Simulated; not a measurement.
# YPt₃ in the zone of its parent lattice

YPt₃ (space group Pm3̄m, No. 221), with a = 4.069 Å. Its primitive cell is four times as large as that of a simpler lattice with one atom a cell, if the elements that take turns on its sites are counted as one. Each dot is a state; its area is the share of a small-cell state that it holds at that k. Computed with r²SCAN (a plane-wave cutoff of 500 eV and 8 × 8 × 8 k-points). Zero is the Fermi level. Labels are those of the small cell's zone, taken as ideal.

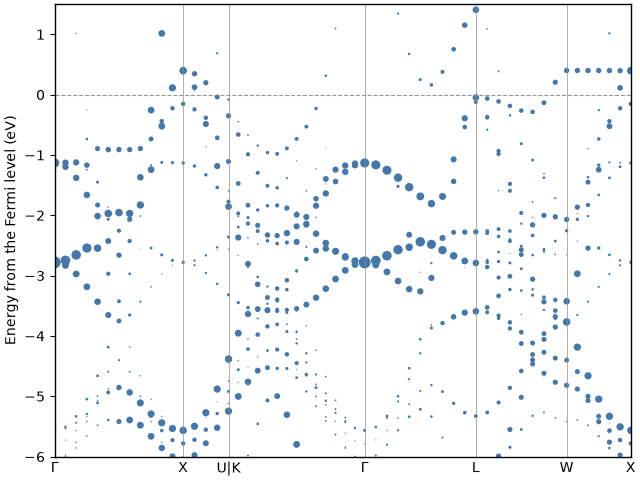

Levels that hold at least 0.8 of a state, those at one energy counted together, carry 28 % of the filled weight down to −5.0 eV, fragments under one half 41 %. Some bands run through, others break up into pieces. Deeper bands aren't counted, and may be mixed less or more.

**Why are some of the bands faint?** The true cell is four times as large, so four wave vectors of the small cell fold onto one, and the order mixes their states. A state's shares over them add up to one. A state that is faint here has its weight at the others.

At this cell the functional itself gives a pressure of 4 GPa. Spin–orbit coupling is left out; with Pt it would split and shift some states.

The run (SCF, states at listed k-points, bands and DOS, r2SCAN, YPt3, 4 atoms, k-mesh 8×8×8, cutoff 500 eV, dense mesh 12×12×12) took 8.6 s on 4 threads of Intel Xeon Platinum 8375C at 2.90GHz (Ice Lake), shared host.
